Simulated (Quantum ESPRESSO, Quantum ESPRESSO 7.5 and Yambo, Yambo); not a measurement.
**SiC (F-43m): Bethe-Salpeter spectra with Yambo**

How far does the k mesh set the exciton binding of SiC (F-43m)?

Program: Quantum ESPRESSO 7.5 and Yambo 5.3.0. Level of theory: PBE and many-body steps on it, plane waves. Results are calculated unless marked as measured.

## 1. Set-up

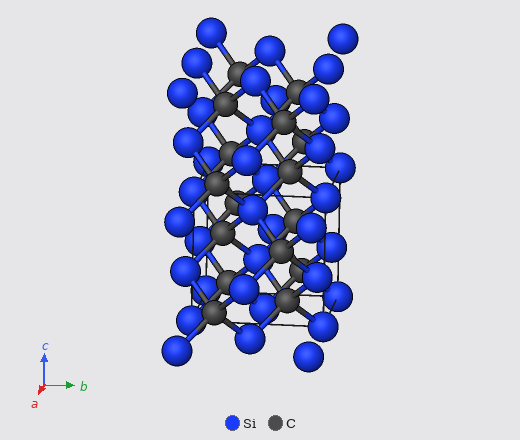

The starting structure, seen slightly off an axis (silicon blue, carbon dark grey). 2×1×2 cells are drawn. This picture shows the conventional cell, with its axes. Bonds to atoms that aren't drawn are left out. Some periodic images of atoms are drawn too.

As a file:

```cif
data_structure
_symmetry_space_group_name_H-M 'F-43m'
_symmetry_Int_Tables_number 216
_cell_length_a 4.3580
_cell_length_b 4.3580
_cell_length_c 4.3580
_cell_angle_alpha 90.000
_cell_angle_beta 90.000
_cell_angle_gamma 90.000
_cell_volume 82.77
loop_
_atom_site_label
_atom_site_type_symbol
_atom_site_symmetry_multiplicity
_atom_site_Wyckoff_symbol
_atom_site_fract_x
_atom_site_fract_y
_atom_site_fract_z
_atom_site_occupancy
Si1 Si 4 a 0.00000 0.00000 0.00000 1
C1 C 4 d 0.25000 0.25000 0.75000 1
```

The cell and positions come from the Crystallography Open Database and are kept as given unless a step says otherwise.

## 2. Empty states on the mesh, 4×4×4 mesh, 50 bands

This step: Quantum ESPRESSO 7.5; DFT, PBE, plane waves, norm-conserving pseudopotentials.

The sums over transitions need many empty states on a uniform mesh; this step solves for them.

pw.in

```
&control
  calculation = 'nscf'
  prefix = 'x'
  outdir = 'o'
  pseudo_dir = 'pseudo'
/
&system
  ibrav = 0
  nat = 2
  ntyp = 2
  ecutwfc = 74.0
  nbnd = 50
  force_symmorphic = .true.
/
&electrons
  conv_thr = 1e-9
  electron_maxstep = 80
  diago_full_acc = .true.
  diago_thr_init = 5e-6
/
ATOMIC_SPECIES
  Si 28.085 Si.upf
  C 12.011 C.upf
CELL_PARAMETERS angstrom
  -0.0000000000 2.1790000000 2.1790000000
  2.1790000000 -0.0000000000 2.1790000000
  2.1790000000 2.1790000000 -0.0000000000
ATOMIC_POSITIONS crystal
  Si 0.0000000000 0.0000000000 0.0000000000
  C 0.2500000000 0.2500000000 0.2500000000
K_POINTS automatic
  4 4 4 0 0 0
```

Launch:

```
$ OMP_NUM_THREADS=1 mpirun -n 4 pw.x -nk 4 -in pw.in > pw.out
```

What it wrote:

```text
Program PWSCF v.7.5 starts

     This program is part of the open-source Quantum ESPRESSO suite
     for quantum simulation of materials; please cite
         "P. Giannozzi et al., J. Phys.:Condens. Matter 21 395502 (2009);
         "P. Giannozzi et al., J. Phys.:Condens. Matter 29 465901 (2017);
         "P. Giannozzi et al., J. Chem. Phys. 152 154105 (2020);
     in publications or presentations arising from this work. More details at

     Atomic positions and unit cell read from directory:
     o/x.save/

     Message from routine setup:
[...]
91.8202  91.8202

          k =-0.3536-0.3536 0.3536 (  1502 PWs)   bands (ev):

[...]
67.3231  70.3832  74.4699  74.9168  74.9168  76.7796  76.7796  78.5456
    83.7103  84.4806  84.4806  90.2903  90.2903  92.1546  92.1546  92.5440
    93.9115  93.9115

          k = 0.3536 0.0000 0.0000 (  1491 PWs)   bands (ev):

     [... further k-points ...]

     highest occupied, lowest unoccupied level (ev):     9.4961   10.8574

     XML data file, pseudopotentials, collected wavefunctions

=------------------------------------------------------------------------------=
   JOB DONE.
=------------------------------------------------------------------------------=
```

The job ended after 1.5 s (4 MPI ranks of Arm Neoverse V1, shared host; peak memory 0.05 GiB; 5.7 s of CPU time).

Numbers from this step:

```yaml
gap: 1.361 eV
k_of_the_valence_top: 0, 0, 0
k_of_the_conduction_bottom: 0, -0.5, -0.5
least_direct_gap: 4.553 eV
k_points_computed: 8
lowest_point_of_the_top_converged_band_above_the_valence_top: 73.3698 eV
```

On this mesh the gap is 1.361 eV.

The density comes from a self-consistent run that is not shown.

## 3. Conversion and set-up

This step: Yambo 5.3.0; conversion and set-up on PBE, plane waves, norm-conserving pseudopotentials.

The states are converted to the many-body program's format and the q mesh is built.

Launch:

```
$ (cd o/x.save; p2y > p2y.log; mv SAVE ../..); yambo > setup.log
```

What it wrote:

```text
 Yambo, version 5.3.0

 [02] CORE Variables Setup
 =========================

  [02.01] Unit cells
  ==================

  Cell kind             :  FCC
  Atoms in the cell     :  Si  C
  number of Si atoms    :  1
  number of C  atoms    :  1

  List of atomic masses
  Mass of Si    :  28.08500
  Mass of C     :  12.01100

  List of atomic coordinates    : [cc]
  Si1       :  0.000000  0.000000  0.000000  order 1
  C1       :  2.058857  2.058857  2.058857  order 2

  Alat factors          :  4.117713  4.117713  4.117713 [a.u.]
  Direct lattice volume :  139.6363 [a.u.]
[...]
==========================================

 IBZ Q-points                                      :   8
 BZ  Q-points                                      :   64

 K/Q-points units:
 rlu = crystal or reduced units; cc = cartesian coordinates; iku = interal k-units

 Q [1]          [rlu]:  0.000000  0.000000  0.000000
 Q [2]          [rlu]: -0.86518E-17 -0.86518E-17  0.25000
 Q [3]          [rlu]:  0.17304E-16  0.17304E-16 -0.50000
[...]
Q [7]          [rlu]: -0.47188E-17 -0.50000     -0.50000
 Q [8]          [rlu]:  0.250000 -0.500000 -0.250000

  [03.01] X indexes
  =================

   [03.01.01] Sigma indexes
   ========================

 [06] Game Over & Game summary
```

## 4. Screening and self-energy, 4×4×4 mesh, 50 bands, screening to 163.3 eV

Now the one-shot GW correction: screening in the RPA, then the self-energy of the levels asked for.

This step: G0W0 on PBE, plane waves, norm-conserving pseudopotentials.

gw1.in

```
HF_and_locXC
gw0
dyson
ppa
em1d
rim_cut
RandQpts= 1000000
RandGvec= 1 RL
EXXRLvcs= 74 Ry
VXCRLvcs= 296 Ry
Chimod= "HARTREE"
% BndsRnXp
 1 | 50 |
%
NGsBlkXp= 12 Ry
% LongDrXp
 1 | 1 | 1 |
%
% GbndRnge
 1 | 50 |
%
DysSolver= "n"
ExtendOut
PPAPntXp= 27.21138 eV
% QPkrange
 1 | 1 | 3 | 6 |
 7 | 7 | 3 | 6 |
%
```

Launch:

```
$ OMP_NUM_THREADS=1 mpirun -n 4 yambo -F gw1.in -J gw1 -C gw1 > gw1.log
```

What it wrote:

```text
 Yambo, version 5.3.0

 [02] CORE Variables Setup
 =========================

  [... cell, symmetries and grids as in the set-up ...]

  [02.05] Energies & Occupations
  ==============================

  [X] === General ===
  [X] Electronic Temperature                        :  0.000000  0.000000 [eV K]
  [X] Bosonic    Temperature                        :  0.000000  0.000000 [eV K]
  [X] Finite Temperature mode                       : no
  [X] El. density                                   :  0.38662E+24 [cm-3]
[...]
QP @ state[ 1 ] b range                          :   3   6
   QP @ state[ 2 ] K range                          :   7   7
   QP @ state[ 2 ] b range                          :   3   6
   GF energies kind                                 : Perdew, Burke & Ernzerhof(X)+Perdew, Burke & Ernzerhof(C)
   GF WF`s kind                                     : Perdew, Burke & Ernzerhof(X)+Perdew, Burke & Ernzerhof(C)
   Xs energies kind                                 : Perdew, Burke & Ernzerhof(X)+Perdew, Burke & Ernzerhof(C)
   Xs WF`s kind                                     : Perdew, Burke & Ernzerhof(X)+Perdew, Burke & Ernzerhof(C)

 [11] Game Over & Game summary
```

This step gave:

* G0W0 gap on the points computed: 1.985 eV
* starting gap on the mesh: 1.361 eV
* k of the valence top: 0, 0, 0
* k of the conduction bottom: 0, -0.5, -0.5
* least direct G0W0 gap on the computed points: 5.539 eV

The gap on the mesh goes from 1.36 eV to 1.99 eV, a correction of +0.62 eV.

The gap opens by 0.624 eV; the next steps shift the empty bands rigidly by 0.986 eV, the correction at the start's least direct gap.

## 5. Empty states on the mesh, 4×4×4 mesh, 12 bands

This step: Quantum ESPRESSO 7.5; DFT, PBE, plane waves, norm-conserving pseudopotentials.

Edit pw.in of step 2 so:

```diff
@@ -11,3 +11,3 @@
   ecutwfc = 74.0
-  nbnd = 50
+  nbnd = 12
   force_symmorphic = .true.
```

Launch:

```
$ OMP_NUM_THREADS=1 mpirun -n 4 pw.x -nk 4 -in pw.in > pw.out
```

What it wrote:

```text
[banner, memory and clock lines left out]
Program PWSCF v.7.5 starts

     Atomic positions and unit cell read from directory:
     o/x.save/

     Message from routine setup:
     using ibrav=0 with symmetry is DISCOURAGED, use correct ibrav instead

     G-vector sticks info

     bravais-lattice index     =            0
     lattice parameter (alat)  =       5.8233  a.u.
     unit-cell volume          =     139.6363 (a.u.)^3
     number of atoms/cell      =            2
     number of atomic types    =            2
     number of electrons       =         8.00
[...]
-5.9135   9.4961   9.4961   9.4961  15.7194  16.8074  16.8074  16.8074
    24.0247  24.0247  25.9551  26.7794

          k = 0.1768 0.1768-0.1768 (  1489 PWs)   bands (ev):

    -4.7185   5.1994   8.8888   8.8888  15.4830  17.4074  17.4074  18.8439
    22.6373  22.6373  24.6419  30.5291

          k =-0.3536-0.3536 0.3536 (  1502 PWs)   bands (ev):

    -2.3476   0.9532   8.4413   8.4413  14.9265  16.7308  16.7308  19.5497
    25.6865  26.6966  26.6966  29.8901

          k = 0.3536 0.0000 0.0000 (  1491 PWs)   bands (ev):

     [... further k-points ...]

     highest occupied, lowest unoccupied level (ev):     9.4961   10.8574

     XML data file, pseudopotentials, collected wavefunctions
```

It took 0.97 s on 4 MPI ranks; peak memory 0.05 GiB; 3.6 s of CPU time.

Numbers from this step:

```
gap                                                           : 1.361 eV
k of the valence top                                          : 0, 0, 0
k of the conduction bottom                                    : 0, -0.5, -0.5
least direct gap                                              : 4.553 eV
k points computed                                             : 8
lowest point of the top converged band, above the valence top : 17.28 eV
```

On this mesh the gap is 1.361 eV.

## 6. Conversion and set-up

This step: Yambo 5.3.0; conversion and set-up on PBE, plane waves, norm-conserving pseudopotentials.

Launch:

```
$ (cd o/x.save; p2y > p2y.log; mv SAVE ../..); yambo > setup.log
```

What it wrote:

```text
 Yambo, version 5.3.0

 [02] CORE Variables Setup
 =========================

  [02.01] Unit cells
  ==================

  Cell kind             :  FCC
  Atoms in the cell     :  Si  C
  number of Si atoms    :  1
  number of C  atoms    :  1

  List of atomic masses
  Mass of Si    :  28.08500
  Mass of C     :  12.01100

  List of atomic coordinates    : [cc]
  Si1       :  0.000000  0.000000  0.000000  order 1
  C1       :  2.058857  2.058857  2.058857  order 2

  Alat factors          :  4.117713  4.117713  4.117713 [a.u.]
  Direct lattice volume :  139.6363 [a.u.]
[...]
==========================================

 IBZ Q-points                                      :   8
 BZ  Q-points                                      :   64

 K/Q-points units:
 rlu = crystal or reduced units; cc = cartesian coordinates; iku = interal k-units

 Q [1]          [rlu]:  0.000000  0.000000  0.000000
 Q [2]          [rlu]: -0.86518E-17 -0.86518E-17  0.25000
 Q [3]          [rlu]:  0.17304E-16  0.17304E-16 -0.50000
[...]
Q [7]          [rlu]: -0.47188E-17 -0.50000     -0.50000
 Q [8]          [rlu]:  0.250000 -0.500000 -0.250000

  [03.01] X indexes
  =================

   [03.01.01] Sigma indexes
   ========================

 [06] Game Over & Game summary
```

(Continued in part 2 of 4.)

[Paths, hosts, dates, memory and timing lines, banners, echoed tables and standing remarks are left out of the program output.]

[Logs are printed without paths, hosts, clocks, repeated set-up lines and the standing remarks that a program may print on its own settings, such as how far it seeks lower states.]

[Runs of the session that timed out or met a known fault of the program may be left out.]

[Hosts, paths, dates, database ids (printed as entryN), source tags and the programs' standing remarks are cut or masked in the printed files.]
